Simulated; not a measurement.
## Run report: LuNiSn, geometry relaxation (part 1 of 3)

System: LuNiSn (Pnma, 12 atoms in the cell).
Method: DFT PBE, scalar-relativistic, plane waves, PAW, no spin polarisation.

The structure derives from a Materials Project entry. Figures and captions count atoms from 1; the log counts them from 0 in places.

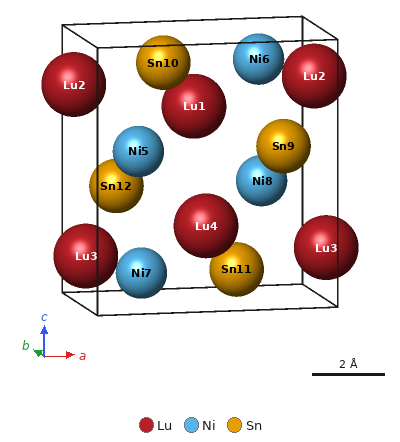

Figure 1. The starting structure (spheres-only view of the cell of the calculation, seen slightly off an axis; atoms are numbered from 1 in the order of the input). An atom can appear more than once, as a periodic image.

Key numbers:

| quantity | value |
| --- | --- |
| outcome | converged |
| space group (tolerance 0.01 Å) | Pnma (62) |
| electrons treated | 228 |
| free energy | −106392.9711 eV |
| Fermi energy | 15.306 eV |
| gap on the k-point mesh | none (metallic) |
| pressure | 0.00 GPa |
| final volume | 235.71 Å³ |
| largest force (length of the vector) at the end | 0.003 eV/Å |
| final cell | a = 6.991 Å, b = 4.423 Å, c = 7.623 Å, α = 90.00°, β = 90.00°, γ = 90.00° |
| hardware | 8 threads of Arm Neoverse V1, 24 GiB of memory available, shared host |
| wall time | 2.9 min (CPU time 23 min) |
| peak memory | 2.4 GiB |

Notes:

The run has no spin polarisation, so a magnetic state may lie lower.

The input:
```yaml
crystal:
  lattice:
    - [6.93580338, 0.0, 0.0]
    - [0.0, 4.39927085, 0.0]
    - [0.0, 0.0, 7.60907166]
  atoms:
    - { symbol: Lu, position: [0.51178562, 0.75, 0.70145401] }
    - { symbol: Lu, position: [0.01178562, 0.75, 0.79854599] }
    - { symbol: Lu, position: [0.98821438, 0.25, 0.20145401] }
    - { symbol: Lu, position: [0.48821438, 0.25, 0.29854599] }
    - { symbol: Ni, position: [0.2068366, 0.25, 0.58530688] }
    - { symbol: Ni, position: [0.7068366, 0.25, 0.91469312] }
    - { symbol: Ni, position: [0.2931634, 0.75, 0.08530688] }
    - { symbol: Ni, position: [0.7931634, 0.75, 0.41469312] }
    - { symbol: Sn, position: [0.81062974, 0.25, 0.5860746] }
    - { symbol: Sn, position: [0.31062974, 0.25, 0.9139254] }
    - { symbol: Sn, position: [0.68937026, 0.75, 0.0860746] }
    - { symbol: Sn, position: [0.18937026, 0.75, 0.4139254] }
basis:
  ecutwfc: 420
kpoints:
  mp_grid: { grid: [6, 8, 4] }
hamiltonian:
  xc: pbe
scf:
  occupations: { method: gaussian, width: 0.05 }
output:
  forces: true
  stress: true
  eigenvalues: true
relax:
  adjacent_minimum: "off"
  f_tol: 0.005
  max_steps: 80
  cell: { stress_tol: 0.05 }
```

Launched with:
```bash
dft run input.yaml --threads 8 --pin off --max-ram 14336MiB --backend cpu --events-out ev --progress --plain --runs-dir out
```

The program's output:
```
Engine: dft, aarch64-unknown-linux-gnu
Pseudopotentials: kind: paw
Pseudopotential: Lu, paw, valence charge 25, recommended cutoff 420 eV (normal), Lu.paw
Pseudopotential: Ni, paw, valence charge 18, recommended cutoff 420 eV (normal), Ni.paw
Pseudopotential: Sn, paw, valence charge 14, recommended cutoff 420 eV (normal), Sn.paw
Functional definition: PBE
  parameter kappa = 0.804
  parameter beta = 0.06672455060314922
  exchange = pbe_x(kappa = kappa, mu = beta*pi^2/3)
  correlation = pbe_c(beta = beta)
Crystal: 12 atoms, lattice volume = 232.172 Å³
Basis set: ecut = 420 eV, 4593 PW (Γ), exchange–correlation on 96×60×108 points (8 copies of the dense FFT grid, shifted against one another)
Bands: 137, of which v1, the nominal top of the filled ones, is band 114 counted from 1 (113 counted from 0)
Symmetry: 8 space group operations
Space group: Pnma (ITA 62), of the structure as read, at distance tolerance 6.1e-5 Å
k-points: 60 of 192
Non-local potential: Lu, projectors of the file, l = 0: 3, l = 1: 2, l = 2: 2, l = 3: 3
Non-local potential: Ni, projectors of the file, l = 0: 3, l = 1: 2, l = 2: 3, l = 3: 1
Non-local potential: Sn, projectors of the file, l = 0: 2, l = 1: 2, l = 2: 2, l = 3: 2
PAW form: soft (Blöchl's): semilocal exchange-correlation on the pseudo side does not see the compensation charge
PAW one-centre angular grid: Lu, 590 points (default); XC on 64 Gauss nodes
PAW one-centre angular grid: Ni, 590 points (default); XC on 64 Gauss nodes
PAW one-centre angular grid: Sn, 590 points (default); XC on 64 Gauss nodes
Initial density: superposition of atomic densities (neutral atoms: chi_scale 0, normalization atom), corrected by the library's trained network
Initial wavefunctions: pseudopotential atomic-orbital guess
Functional: x = pbe(κ = 0.804, μ = 0.2195149727645171), c = pbe(β = 0.06672455060314922)
SCF iter   1: F=—  HF=-106392.956300 eV  |F-HF|=—  |Δ(HF+E_count)|=         —  Δρ=2.57e-3  dr2=1.15e-2  ethr=1.77e-3  ⟨swp⟩=5.8  Hψ=35513  notcnv=0  defer=338
preconditioner: auto → Kerker (q_TF=auto, 2.720 Å⁻¹)  [metal: Δε(μ)=0.006 eV  Ē_g=13.699 eV  σ=0.050 eV  W_gap=0.06  n_scr=74 (ndim 8)  ℏωp=33.4 eV  f_vac=0.000  D(μ)=7.14/eV (n_scr^D=46)]
SCF iter   2: F=—  HF=-106392.948892 eV  |F-HF|=—  |Δ(HF+E_count)|=   7.41e-3  Δρ=1.25e-3  dr2=3.73e-3  ethr=5.05e-6  ⟨swp⟩=3.2  Hψ=23259  notcnv=0  defer=864
SCF iter   3: F=—  HF=-106392.948874 eV  |F-HF|=—  |Δ(HF+E_count)|=   1.75e-5  Δρ=5.96e-4  dr2=1.14e-3  ethr=1.63e-6  ⟨swp⟩=2.0  Hψ=13877  notcnv=0  defer=864
SCF iter   4: F=—  HF=-106392.948397 eV  |F-HF|=—  |Δ(HF+E_count)|=   4.78e-4  Δρ=2.62e-4  dr2=2.16e-4  ethr=4.99e-7  ⟨swp⟩=3.0  Hψ=15104  notcnv=0  defer=864
SCF iter   5: F=—  HF=-106392.948329 eV  |F-HF|=—  |Δ(HF+E_count)|=   6.78e-5  Δρ=1.24e-4  dr2=3.23e-5  ethr=9.46e-8  ⟨swp⟩=2.0  Hψ=13874  notcnv=0  defer=864
SCF iter   6: F=—  HF=-106392.948569 eV  |F-HF|=—  |Δ(HF+E_count)|=   2.40e-4  Δρ=3.30e-5  dr2=2.52e-6  ethr=1.42e-8  ⟨swp⟩=2.0  Hψ=11981  notcnv=0  defer=864
SCF iter   7: F=—  HF=-106392.948569 eV  |F-HF|=—  |Δ(HF+E_count)|=   2.51e-7  Δρ=1.09e-5  dr2=3.12e-7  ethr=1.11e-9  ⟨swp⟩=2.0  Hψ=14036  notcnv=0  defer=864
SCF iter   8: F=-106392.948569 eV  HF=-106392.948569 eV  |F-HF|=2.21e-8  |Δ(HF+E_count)|=   8.35e-9  Δρ=3.73e-6  dr2=2.91e-8  ethr=4.39e-11  ⟨swp⟩=13.3  Hψ=60406  notcnv=0
SCF 1 converged in 8 iterations: F = -106392.948569 eV  dr2 = 2.91e-8
  greatest PAW one-centre occupation: 1.001 electrons in one spin orbital (limit 2), on the Ni atom at site 7 (counted from 0), in its partial waves of l = 1
relax step   1: F+E_penalty+E_count = -106392.94856900 eV  Δ(F+E_penalty+E_count) = +0.000e0 eV  max|allowed force component| = 6.664e-2 eV/Å  Δτ_max = 0.0000 Å  P = +1.585 GPa  Ω = 232.172 Å³  (8 SCF iters, dr2 threshold 1.00e-7 eV, accepted)
Crystal: 12 atoms, lattice volume = 238.906 Å³
Basis set: ecut = 420 eV, 4669 PW (Γ), exchange–correlation on 96×60×108 points (8 copies of the dense FFT grid, shifted against one another)
Initial density: handed on by an earlier stage of this run
Initial wavefunctions: those handed on with the density
iter 1 solved again at ethr=3.63e-5 eV; its pass at ethr=3.10e-3 eV (dr2=8.27e-2 eV) is discarded
SCF iter   1: F=—  HF=-106392.966973 eV  |F-HF|=—  |Δ(HF+E_count)|=         —  Δρ=6.26e-3  dr2=8.74e-2  ethr=3.63e-5  ⟨swp⟩=3.7  Hψ=47032  notcnv=0
preconditioner: auto → Kerker (q_TF=auto, 2.707 Å⁻¹)  [metal: Δε(μ)=0.023 eV  Ē_g=13.627 eV  σ=0.050 eV  W_gap=0.25  n_scr=74 (ndim 8)  ℏωp=32.9 eV  f_vac=0.000  D(μ)=4.01/eV (n_scr^D=20)]
SCF iter   2: F=—  HF=-106392.955129 eV  |F-HF|=—  |Δ(HF+E_count)|=   1.18e-2  Δρ=2.97e-3  dr2=2.59e-2  ethr=3.63e-5  ⟨swp⟩=3.1  Hψ=10751  notcnv=0
SCF iter   3: F=—  HF=-106392.952149 eV  |F-HF|=—  |Δ(HF+E_count)|=   2.98e-3  Δρ=1.52e-3  dr2=2.94e-3  ethr=1.14e-5  ⟨swp⟩=3.1  Hψ=16705  notcnv=0
SCF iter   4: F=—  HF=-106392.952040 eV  |F-HF|=—  |Δ(HF+E_count)|=   1.09e-4  Δρ=9.32e-4  dr2=2.00e-3  ethr=1.29e-6  ⟨swp⟩=3.0  Hψ=20222  notcnv=0
SCF iter   5: F=—  HF=-106392.951671 eV  |F-HF|=—  |Δ(HF+E_count)|=   3.68e-4  Δρ=7.08e-4  dr2=8.72e-4  ethr=8.79e-7  ⟨swp⟩=3.0  Hψ=14301  notcnv=0
SCF iter   6: F=—  HF=-106392.951686 eV  |F-HF|=—  |Δ(HF+E_count)|=   1.52e-5  Δρ=2.70e-4  dr2=1.39e-4  ethr=3.82e-7  ⟨swp⟩=2.5  Hψ=16774  notcnv=0
SCF iter   7: F=—  HF=-106392.951659 eV  |F-HF|=—  |Δ(HF+E_count)|=   2.77e-5  Δρ=9.16e-5  dr2=1.36e-5  ethr=6.08e-8  ⟨swp⟩=2.1  Hψ=15196  notcnv=0
SCF iter   8: F=—  HF=-106392.951656 eV  |F-HF|=—  |Δ(HF+E_count)|=   2.18e-6  Δρ=2.74e-5  dr2=1.43e-6  ethr=5.97e-9  ⟨swp⟩=3.0  Hψ=18788  notcnv=0
SCF iter   9: F=-106392.951656 eV  HF=-106392.951656 eV  |F-HF|=4.83e-7  |Δ(HF+E_count)|=   4.96e-9  Δρ=1.63e-5  dr2=5.39e-7  ethr=5.26e-10  ⟨swp⟩=10.6  Hψ=55046  notcnv=0
SCF 2 converged in 9 iterations: F = -106392.951656 eV  dr2 = 5.39e-7
relax step   2: F+E_penalty+E_count = -106392.95165600 eV  Δ(F+E_penalty+E_count) = -3.087e-3 eV  max|allowed force component| = 6.121e-2 eV/Å  Δτ_max = 0.0320 Å  P = -1.242 GPa  Ω = 238.906 Å³  energy of the carried Pulay correction = -2.670e-3 eV  (9 SCF iters, dr2 threshold 1.20e-6 eV, accepted)
Crystal: 12 atoms, lattice volume = 235.937 Å³
Basis set: ecut = 420 eV, 4629 PW (Γ), exchange–correlation on 96×60×108 points (8 copies of the dense FFT grid, shifted against one another)
iter 1 solved again at ethr=8.88e-6 eV; its pass at ethr=3.10e-3 eV (dr2=2.03e-2 eV) is discarded
SCF iter   1: F=—  HF=-106392.972273 eV  |F-HF|=—  |Δ(HF+E_count)|=         —  Δρ=2.95e-3  dr2=1.89e-2  ethr=8.88e-6  ⟨swp⟩=3.2  Hψ=50439  notcnv=0
preconditioner: auto → Kerker (q_TF=auto, 2.713 Å⁻¹)  [metal: Δε(μ)=0.019 eV  Ē_g=13.641 eV  σ=0.050 eV  W_gap=0.21  n_scr=74 (ndim 8)  ℏωp=33.1 eV  f_vac=0.000  D(μ)=5.68/eV (n_scr^D=38)]
SCF iter   2: F=—  HF=-106392.969720 eV  |F-HF|=—  |Δ(HF+E_count)|=   2.55e-3  Δρ=1.31e-3  dr2=5.07e-3  ethr=8.27e-6  ⟨swp⟩=1.0  Hψ=8221  notcnv=0
SCF iter   3: F=—  HF=-106392.968949 eV  |F-HF|=—  |Δ(HF+E_count)|=   7.71e-4  Δρ=5.24e-4  dr2=3.85e-4  ethr=2.23e-6  ⟨swp⟩=3.0  Hψ=16303  notcnv=0
SCF iter   4: F=—  HF=-106392.969160 eV  |F-HF|=—  |Δ(HF+E_count)|=   2.11e-4  Δρ=1.78e-4  dr2=1.31e-4  ethr=1.69e-7  ⟨swp⟩=3.0  Hψ=18773  notcnv=0
SCF iter   5: F=—  HF=-106392.969131 eV  |F-HF|=—  |Δ(HF+E_count)|=   2.98e-5  Δρ=1.87e-4  dr2=5.18e-5  ethr=5.72e-8  ⟨swp⟩=3.0  Hψ=16140  notcnv=0
SCF iter   6: F=—  HF=-106392.969094 eV  |F-HF|=—  |Δ(HF+E_count)|=   3.65e-5  Δρ=6.66e-5  dr2=1.00e-5  ethr=2.27e-8  ⟨swp⟩=3.0  Hψ=17461  notcnv=0
SCF iter   7: F=—  HF=-106392.969093 eV  |F-HF|=—  |Δ(HF+E_count)|=   6.24e-7  Δρ=3.82e-5  dr2=2.35e-6  ethr=4.40e-9  ⟨swp⟩=2.0  Hψ=14485  notcnv=0
SCF iter   8: F=-106392.969093 eV  HF=-106392.969093 eV  |F-HF|=2.54e-7  |Δ(HF+E_count)|=   2.64e-7  Δρ=1.43e-5  dr2=3.87e-7  ethr=5.26e-10  ⟨swp⟩=10.8  Hψ=55786  notcnv=0
SCF 3 converged in 8 iterations: F = -106392.969093 eV  dr2 = 3.87e-7
relax step   3: F+E_penalty+E_count = -106392.96909298 eV  Δ(F+E_penalty+E_count) = -1.744e-2 eV  max|allowed force component| = 1.401e-2 eV/Å  Δτ_max = 0.0151 Å  P = -0.076 GPa  Ω = 235.937 Å³  energy of the carried Pulay correction = -1.502e-3 eV  (8 SCF iters, dr2 threshold 1.20e-6 eV, accepted)
Crystal: 12 atoms, lattice volume = 235.726 Å³
iter 1 solved again at ethr=2.77e-7 eV; its pass at ethr=3.10e-3 eV (dr2=6.31e-4 eV) is discarded
SCF iter   1: F=—  HF=-106392.969383 eV  |F-HF|=—  |Δ(HF+E_count)|=         —  Δρ=4.49e-4  dr2=6.32e-4  ethr=2.77e-7  ⟨swp⟩=4.2  Hψ=37093  notcnv=0  defer=2
preconditioner: auto → Kerker (q_TF=auto, 2.713 Å⁻¹)  [metal: Δε(μ)=0.026 eV  Ē_g=13.649 eV  σ=0.050 eV  W_gap=0.28  n_scr=74 (ndim 8)  ℏωp=33.2 eV  f_vac=0.000  D(μ)=5.25/eV (n_scr^D=38)]
SCF iter   2: F=—  HF=-106392.969282 eV  |F-HF|=—  |Δ(HF+E_count)|=   1.01e-4  Δρ=2.22e-4  dr2=2.22e-4  ethr=2.77e-7  ⟨swp⟩=1.0  Hψ=8223  notcnv=0
SCF iter   3: F=—  HF=-106392.969247 eV  |F-HF|=—  |Δ(HF+E_count)|=   3.47e-5  Δρ=1.19e-4  dr2=1.69e-5  ethr=9.76e-8  ⟨swp⟩=2.0  Hψ=14103  notcnv=0
SCF iter   4: F=—  HF=-106392.969495 eV  |F-HF|=—  |Δ(HF+E_count)|=   2.48e-4  Δρ=6.05e-5  dr2=1.13e-5  ethr=7.40e-9  ⟨swp⟩=3.0  Hψ=17413  notcnv=0
SCF iter   5: F=—  HF=-106392.969493 eV  |F-HF|=—  |Δ(HF+E_count)|=   1.99e-6  Δρ=3.16e-5  dr2=2.86e-6  ethr=4.97e-9  ⟨swp⟩=2.0  Hψ=14102  notcnv=0
SCF iter   6: F=—  HF=-106392.969492 eV  |F-HF|=—  |Δ(HF+E_count)|=   3.83e-7  Δρ=1.36e-5  dr2=3.31e-7  ethr=1.25e-9  ⟨swp⟩=2.3  Hψ=14958  notcnv=0
SCF iter   7: F=—  HF=-106392.969492 eV  |F-HF|=—  |Δ(HF+E_count)|=   2.39e-7  Δρ=5.89e-6  dr2=6.28e-8  ethr=1.45e-10  ⟨swp⟩=3.0  Hψ=18682  notcnv=0
SCF iter   8: F=-106392.969492 eV  HF=-106392.969492 eV  |F-HF|=4.95e-9  |Δ(HF+E_count)|=   1.64e-8  Δρ=1.66e-6  dr2=8.13e-9  ethr=1.63e-11  ⟨swp⟩=10.0  Hψ=52347  notcnv=0
SCF 4 converged in 8 iterations: F = -106392.969492 eV  dr2 = 8.13e-9
relax step   4: F+E_penalty+E_count = -106392.96949201 eV  Δ(F+E_penalty+E_count) = -3.990e-4 eV  max|allowed force component| = 6.312e-3 eV/Å  Δτ_max = 0.0038 Å  P = +0.011 GPa  Ω = 235.726 Å³  energy of the carried Pulay correction = -1.418e-3 eV  (8 SCF iters, dr2 threshold 3.71e-8 eV, accepted)
Crystal: 12 atoms, lattice volume = 235.711 Å³
iter 1 solved again at ethr=1.74e-7 eV; its pass at ethr=3.10e-3 eV (dr2=3.96e-4 eV) is discarded
```
